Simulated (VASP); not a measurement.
**BaZrO3: optical spectrum**

Wanted: where BaZrO3 absorbs light, and how strongly it screens. The cell has space group Pm-3m. The start is a cell from a database of measured crystal structures.

Calculated with VASP 6.6.1; PBE; plane waves and PAW (Ba_sv_GW, Zr_sv, O), in the first sound run; inputs show where later runs differ.

### 1. Set-up

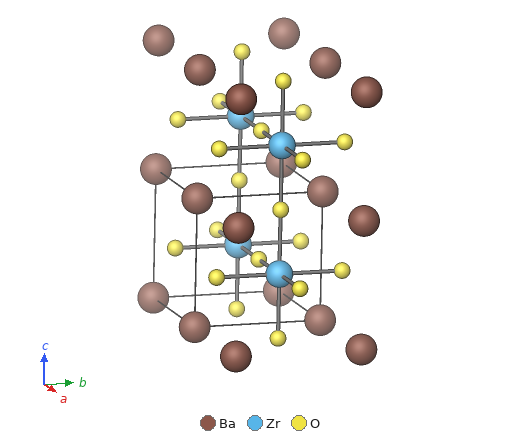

The cell as given, slightly off an axis (barium brown, zirconium blue, oxygen yellow). 2×1×2 cells are drawn. Some periodic images of atoms are drawn too.

### 2. Ground state

The ground state comes first.

File INCAR:

```
SYSTEM = BaZrO3
PREC = Accurate
ENCUT = 520
EDIFF = 1E-07
NELM = 100
ISMEAR = 0
SIGMA = 0.05
LREAL = .FALSE.
ALGO = Normal
GGA = PE
NBANDS = 26
LASPH = .TRUE.
LORBIT = 11
LWAVE = .FALSE.
LCHARG = .FALSE.
KPAR = 4
```

File POSCAR:

```
BaZrO3
1.0
    4.1913400000      0.0000000000      0.0000000000
    0.0000000000      4.1913400000      0.0000000000
    0.0000000000      0.0000000000      4.1913400000
Ba Zr O
1 1 3
Direct
    0.0000000000      0.0000000000      0.0000000000
    0.5000000000      0.5000000000      0.5000000000
    0.5000000000      0.5000000000      0.0000000000
    0.5000000000      0.0000000000      0.5000000000
    0.0000000000      0.5000000000      0.5000000000
```

File KPOINTS:

```
Automatic mesh
0
Gamma
5 5 5
0 0 0
```

PAW data sets: Ba_sv_GW, Zr_sv and O (PBE family, release 64).

On the command line:

```console
mpirun -np 4 vasp_std
```

What it wrote:

```text
[banner, memory and clock lines left out]
running    4 mpi-ranks, on    1 nodes
 distrk:  each k-point on    1 cores,    4 groups
 distr:  one band on    1 cores,    1 groups

 POSCAR found type information on POSCAR BaZrO
 POSCAR found :  3 types and       5 ions
 LDA part: xc-table for (Slater+PW92), standard interpolation
 POSCAR, INCAR and KPOINTS ok, starting setup
 FFT: planning ... GRIDC
 FFT: planning ... GRID_SOFT
 FFT: planning ... GRID
 WAVECAR not read
 entering main loop
       N       E                     dE             d eps       ncg     rms          rms(c)
DAV:   1     0.544419653143E+03    0.54442E+03   -0.19142E+04   520   0.162E+03
DAV:   2     0.213648633927E+02   -0.52305E+03   -0.51341E+03   728   0.506E+02
DAV:   3    -0.483489518944E+02   -0.69714E+02   -0.66099E+02   902   0.203E+02
DAV:   4    -0.513573716623E+02   -0.30084E+01   -0.30015E+01   920   0.400E+01
DAV:   5    -0.515165278789E+02   -0.15916E+00   -0.15905E+00   816   0.500E+00    0.289E+01
DAV:   6    -0.430221879235E+02    0.84943E+01   -0.44629E+01   572   0.439E+01    0.116E+01
DAV:   7    -0.431991277932E+02   -0.17694E+00   -0.53314E+00   934   0.212E+01    0.814E+00
DAV:   8    -0.431794137035E+02    0.19714E-01   -0.52575E-01   590   0.491E+00    0.121E+00
DAV:   9    -0.431572866962E+02    0.22127E-01   -0.15143E-01   846   0.264E+00    0.396E-01
DAV:  10    -0.431581976921E+02   -0.91100E-03   -0.12433E-02   630   0.897E-01    0.152E-01
DAV:  11    -0.431583085718E+02   -0.11088E-03   -0.10917E-03   932   0.337E-01    0.597E-02
DAV:  12    -0.431583258210E+02   -0.17249E-04   -0.88382E-05   666   0.738E-02    0.337E-02
DAV:  13    -0.431583278791E+02   -0.20580E-05   -0.12534E-05   802   0.320E-02    0.579E-03
DAV:  14    -0.431583264174E+02    0.14616E-05   -0.50245E-06   794   0.136E-02    0.247E-03
DAV:  15    -0.431583265562E+02   -0.13876E-06   -0.58217E-07   634   0.552E-03    0.728E-04
DAV:  16    -0.431583265526E+02    0.36171E-08   -0.45451E-08   432   0.210E-03
   1 F= -.43158327E+02 E0= -.43158327E+02  d E =-.119432E-22
```

Elapsed: 6.2 s, on 4 MPI ranks of Intel Xeon 6975P-C (Granite Rapids), shared host; peak memory 0.73 GiB; 22 s of CPU time.

Lines that name or quote the potential files are left out of all logs, and their timing lines are given in words.

From OUTCAR (step 2):

```text
ion  position               nearest neighbor table
   1  0.000  0.000  0.000-
   2  0.500  0.500  0.500-   3 2.10   4 2.10   5 2.10   3 2.10   4 2.10   5 2.10
   3  0.500  0.500  0.000-   2 2.10   2 2.10
   4  0.500  0.000  0.500-   2 2.10   2 2.10
   5  0.000  0.500  0.500-   2 2.10   2 2.10

  LATTYP: Found a simple cubic cell.
 ALAT       =     4.1913400000

 Subroutine GETGRP returns: Found 48 space group operations
 (whereof 48 operations were pure point group operations)

The static configuration has the point symmetry O_h .

 Found     10 irreducible k-points:

   k-points           NKPTS =     10   k-points in BZ     NKDIM =     10   number of bands    NBANDS=     26

   dimension x,y,z NGX =    32 NGY =   32 NGZ =   32
   dimension x,y,z NGXF=    64 NGYF=   64 NGZF=   64

   ENCUT  =  520.0 eV  38.22 Ry    6.18 a.u.   7.79  7.79  7.79*2*pi/ulx,y,z

   NELECT =      40.0000    total number of electrons

 k-points in reciprocal lattice and weights: Automatic mesh
   0.00000000  0.00000000  0.00000000       0.008
   0.20000000  0.00000000  0.00000000       0.048
   0.40000000  0.00000000  0.00000000       0.048
   0.20000000  0.20000000  0.00000000       0.096
   0.40000000  0.20000000  0.00000000       0.192
   0.40000000  0.40000000  0.00000000       0.096
   0.20000000  0.20000000  0.20000000       0.064
   0.40000000  0.20000000  0.20000000       0.192
   0.40000000  0.40000000  0.20000000       0.192
   0.40000000  0.40000000  0.40000000       0.064

 average (electrostatic) potential at core
       1 -78.8023       2 -76.7179       3 -67.9241       4 -67.9241       5 -67.9241

 E-fermi :   5.4142

 k-point     1 :       0.0000    0.0000    0.0000
  band No.  band energies     occupation
    ...
     16       4.1798      2.00000
     17       4.1798      2.00000
     18       4.9810      2.00000
     19       4.9810      2.00000
     20       4.9810      2.00000
     21       8.4102      0.00000
     22       8.4102      0.00000
     23       8.4102      0.00000
     24       9.9230      0.00000
     25       9.9230      0.00000
    ...

 k-point     2 :       0.2000    0.0000    0.0000
  band No.  band energies     occupation
    ...
     16       3.8641      2.00000
     17       3.9343      2.00000
     18       4.1597      2.00000
     19       4.8693      2.00000
     20       4.8693      2.00000
     21       8.5243      0.00000
     22       9.2322      0.00000
     23       9.2322      0.00000
     24      10.4976      0.00000
     25      10.5251      0.00000
    ...

 k-point     3 :       0.4000    0.0000    0.0000
  band No.  band energies     occupation
    ...
     16       3.5055      2.00000
     17       3.5099      2.00000
     18       3.5928      2.00000
     19       4.7643      2.00000
     20       4.7643      2.00000
     21       8.7368      0.00000
     22      10.6211      0.00000
     23      10.6211      0.00000
     24      11.4987      0.00000
     25      11.6945      0.00000
    ...

  Total        1.9164537      1.9164537      1.9164537      0.0000000      0.0000000     -0.0000000
  in kB       41.7013608     41.7013608     41.7013608      0.0000000      0.0000000     -0.0000000
  external PRESSURE =      41.7013608 kB  Pullay stress =       0.0000000 kB

  energy-cutoff  :      520.00
  volume of cell :       73.63
      direct lattice vectors                 reciprocal lattice vectors
     4.191340000  0.000000000  0.000000000     0.238587182  0.000000000  0.000000000
     0.000000000  4.191340000  0.000000000     0.000000000  0.238587182  0.000000000
     0.000000000  0.000000000  4.191340000     0.000000000  0.000000000  0.238587182

 POSITION                                       TOTAL-FORCE (eV/Angst)
 -----------------------------------------------------------------------------------
      0.00000      0.00000      0.00000         0.000000      0.000000      0.000000
      2.09567      2.09567      2.09567         0.000000      0.000000      0.000000
      2.09567      2.09567      0.00000         0.000000      0.000000      0.000000
      2.09567      0.00000      2.09567         0.000000      0.000000      0.000000
      0.00000      2.09567      2.09567         0.000000      0.000000      0.000000
 -----------------------------------------------------------------------------------
    total drift:                                0.000000     -0.000000     -0.000000

  FREE ENERGIE OF THE ION-ELECTRON SYSTEM (eV)
  ---------------------------------------------------
  free  energy   TOTEN  =       -43.1583265526 eV

  energy  without entropy=      -43.1583265526  energy(sigma->0) =      -43.15832655

 total charge
# of ion       s       p       d       f       tot
--------------------------------------------------
    1        1.798   4.569   0.102   0.019   6.488
    2        2.199   6.087   1.429   0.000   9.716
    3        1.562   3.485   0.000   0.000   5.047
    4        1.562   3.485   0.000   0.000   5.047
    5        1.562   3.485   0.000   0.000   5.047
--------------------------------------------------
tot          8.682  21.111   1.532   0.019  31.344

[... 3 further parts left out ...]
```

The gap is read on the k-mesh alone, so it is an upper bound where the band edges lie off the mesh.

A gap read on the k-mesh alone can miss the band edges.

Numbers from this step:

```
free energy (TOTEN)            : -43.16 eV
Fermi energy                   : 5.414 eV
pressure                       : 4.170 GPa
gap on the k-mesh              : 3.337 eV
least direct gap on the k-mesh : 3.429 eV
```

The cell has a gap of 3.34 eV on this mesh and a pressure of +4.2 GPa, which holds the misfit of the given cell and coordinates with this functional, and any error of cutoff, mesh and data sets. Spin-orbit coupling is left out, which can shift or reorder these edges.

### 3. Spectrum

LOPTICS sums the direct transitions; the mesh is finer and NBANDS larger than for the ground state.

Changes to INCAR since step 2:

```diff
@@ -10,5 +10,4 @@
 GGA = PE
-NBANDS = 26
+NBANDS = 56
 LASPH = .TRUE.
-LORBIT = 11
 LWAVE = .FALSE.
@@ -16 +15,4 @@
 KPAR = 4
+LOPTICS = .TRUE.
+NEDOS = 2000
+CSHIFT = 0.1
```

POSCAR is that of step 2.

File KPOINTS:

```
Automatic mesh
0
Gamma
8 8 8
0 0 0
```

On the command line:

```console
mpirun -np 4 vasp_std
```

What it wrote:

```text
[... set-up lines as in an earlier step ...]
 entering main loop
       N       E                     dE             d eps       ncg     rms          rms(c)
DAV:   1     0.417346694942E+03    0.41735E+03   -0.16652E+04  3920   0.746E+02
DAV:   2    -0.133438480592E+02   -0.43069E+03   -0.38920E+03  4192   0.254E+02
DAV:   3    -0.492334579603E+02   -0.35890E+02   -0.34903E+02  5016   0.772E+01
DAV:   4    -0.514846428469E+02   -0.22512E+01   -0.22023E+01  6736   0.157E+01
DAV:   5    -0.515198608456E+02   -0.35218E-01   -0.35208E-01  4800   0.151E+00    0.289E+01
DAV:   6    -0.433706792642E+02    0.81492E+01   -0.16109E+01  5024   0.203E+01    0.101E+01
DAV:   7    -0.432192313116E+02    0.15145E+00   -0.17726E+00  5000   0.582E+00    0.913E+00
DAV:   8    -0.432287628568E+02   -0.95315E-02   -0.62591E-01  5416   0.387E+00    0.690E+00
DAV:   9    -0.431586564102E+02    0.70106E-01   -0.12797E-01  5312   0.183E+00    0.536E-01
DAV:  10    -0.431607297308E+02   -0.20733E-02   -0.11450E-02  5344   0.504E-01    0.842E-01
DAV:  11    -0.431598525987E+02    0.87713E-03   -0.24405E-03  5280   0.253E-01    0.647E-02
DAV:  12    -0.431598909186E+02   -0.38320E-04   -0.85471E-05  5048   0.450E-02    0.547E-02
DAV:  13    -0.431598983324E+02   -0.74138E-05   -0.16367E-05  5312   0.211E-02    0.745E-03
DAV:  14    -0.431598988098E+02   -0.47743E-06   -0.18507E-06  5536   0.530E-03    0.210E-03
DAV:  15    -0.431598988822E+02   -0.72352E-07   -0.85431E-08  4424   0.132E-03
   1 F= -.43159899E+02 E0= -.43159899E+02  d E =-.599718E-11
 optical routines
 imaginary and real dielectric function
 recalculating local potential from charge density
 direction            1
 direction            2
 direction            3
```

It took 16 s on 4 MPI ranks; peak memory 1.6 GiB.

OUTCAR, selected parts (step 3):

```text
The static configuration has the point symmetry O_h .

 Found     35 irreducible k-points:

   k-points           NKPTS =     35   k-points in BZ     NKDIM =     35   number of bands    NBANDS=     56

   NELECT =      40.0000    total number of electrons

 E-fermi :   5.3886

 k-point     1 :       0.0000    0.0000    0.0000
  band No.  band energies     occupation
    ...
     16       4.1793      2.00000
     17       4.1793      2.00000
     18       4.9805      2.00000
     19       4.9805      2.00000
     20       4.9805      2.00000
     21       8.4109      0.00000
     22       8.4109      0.00000
     23       8.4109      0.00000
     24       9.9227      0.00000
     25       9.9227      0.00000
    ...

 k-point     2 :       0.1250    0.0000    0.0000
  band No.  band energies     occupation
    ...
     16       4.0361      2.00000
     17       4.0712      2.00000
     18       4.5672      2.00000
     19       4.9258      2.00000
     20       4.9258      2.00000
     21       8.4580      0.00000
     22       8.7643      0.00000
     23       8.7643      0.00000
     24      10.1650      0.00000
     25      10.1719      0.00000
    ...

  Total        1.9146024      1.9146024      1.9146024      0.0000000      0.0000000      0.0000000
  in kB       41.6610782     41.6610782     41.6610782      0.0000000      0.0000000      0.0000000
  external PRESSURE =      41.6610782 kB  Pullay stress =       0.0000000 kB

  FREE ENERGIE OF THE ION-ELECTRON SYSTEM (eV)
  ---------------------------------------------------
  free  energy   TOTEN  =       -43.1598988822 eV

  energy  without entropy=      -43.1598988822  energy(sigma->0) =      -43.15989888

 plasma frequency squared (from intraband transitions) (eV^2)
  --------------------------------------------------------------------------------------
       0.000       0.000       0.000
       0.000       0.000      -0.000
       0.000      -0.000       0.000

[... 7 parts as in an earlier step ...]

[... 6 further parts left out ...]
```

These are independent-particle spectra without excitons or local fields, and fine structure depends on the mesh and on CSHIFT.

This step gave:

```
Fermi energy                   : 5.389 eV
pressure                       : 4.166 GPa
gap on the k-mesh              : 3.232 eV
least direct gap on the k-mesh : 3.430 eV
```

The imaginary dielectric function, xx has structure finer than the step of the table below, so its rows give means over 1 eV, whole bins alone (the curve runs from 0 to 25.0 eV). Peaks (eV: height): 4.7: 3.98, 6.3: 8.51, 7.9: 7.02, 9.5: 6.38, 18.4: 3.72.

Absorption under the direct gap is the tail of the CSHIFT broadening, and fine structure depends on the mesh. Imaginary dielectric function, xx against photon energy; means over each step:

```csv
photon energy (eV),"imaginary dielectric function, xx"
1,0.0161
2,0.0403
3,0.138
4,1.12
5,3.53
6,6.31
7,3.71
8,5.49
9,5.40
10,5.41
11,2.67
12,1.48
13,1.08
14,0.868
15,0.866
16,1.86
17,2.74
18,3.53
19,3.15
20,1.51
21,1.54
22,1.01
23,0.655
24,0.521
```

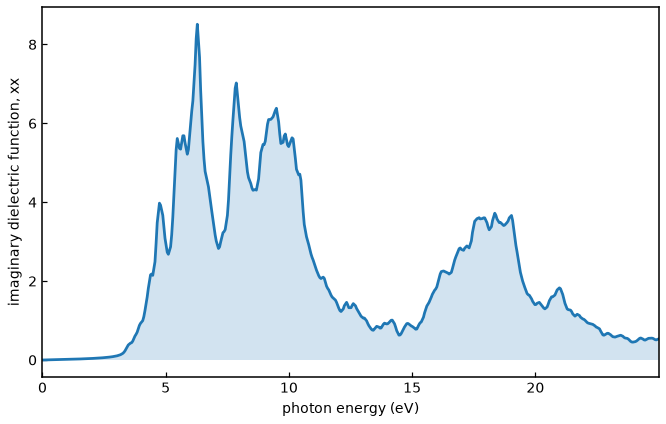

Imaginary dielectric function, xx against photon energy.

Real dielectric function, xx against photon energy:

```csv
photon energy (eV),"real dielectric function, xx"
0,4.91
1,4.98
2,5.24
3,5.87
4,7.20
5,6.34
6,6.19
7,2.53
8,2.25
9,2.58
10,-0.162
11,-1.33
12,-0.402
13,0.181
14,0.978
15,1.56
16,2.37
17,1.81
18,0.682
19,-0.692
20,-0.668
21,-0.543
22,-0.554
23,-0.302
24,-0.0154
```

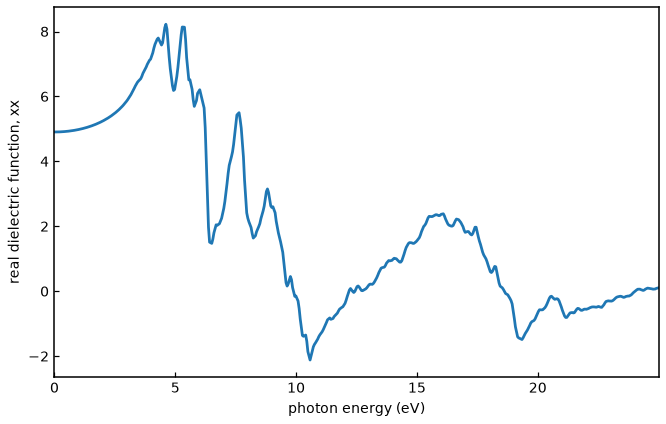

Real dielectric function, xx, plotted against photon energy.

(Continued in part 2 of 3.)

[Lines on the potential files, build, host, timing and source positions are cut from VASP's logs without a mark.]

[Logs are printed without paths, hosts, clocks, repeated set-up lines and the standing remarks that a program may print on its own settings, such as how far it seeks lower states.]

[Hosts, paths, dates, database ids (printed as entryN), source tags and the programs' standing remarks are cut or masked in the printed files.]
